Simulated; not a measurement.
# EuMg₂Sb₂: which moments are parallel?

EuMg₂Sb₂, trigonal, space group P3̄m1 (No. 164). Collinear spins, LDA+U. Arrows show the moments; their direction in space is only a way to draw them. Other atoms are drawn small. Thin lines mark a cell that repeats in the calculation.

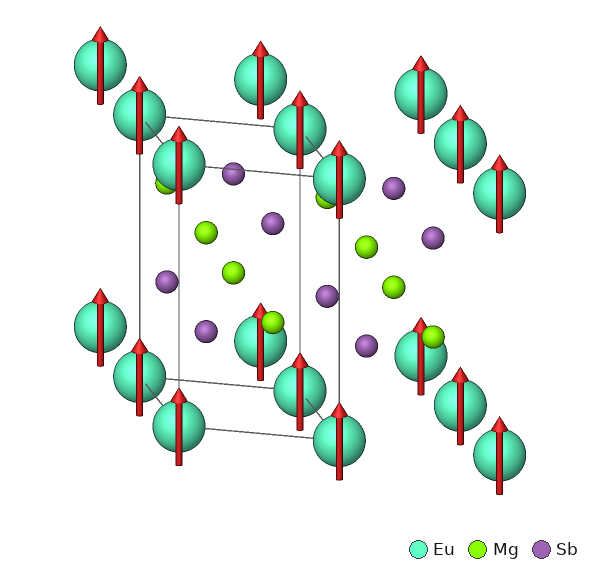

The Eu atoms carry 6.94 μB each, as the program attributes them to the atoms. The cell that ran holds one such atom, so the moments of all Eu atoms are parallel by construction. Whether this order is the lowest in energy takes runs of other orders to tell.

Run time: 76 s on 4 threads of Arm Neoverse V1, shared host (SCF and magnetic anisotropy, from a saved state, LDA+U, spin-polarised, EuMg2Sb2, 5 atoms, k-mesh 8×8×6, cutoff 420 eV). The earlier runs whose files it reads are not counted.
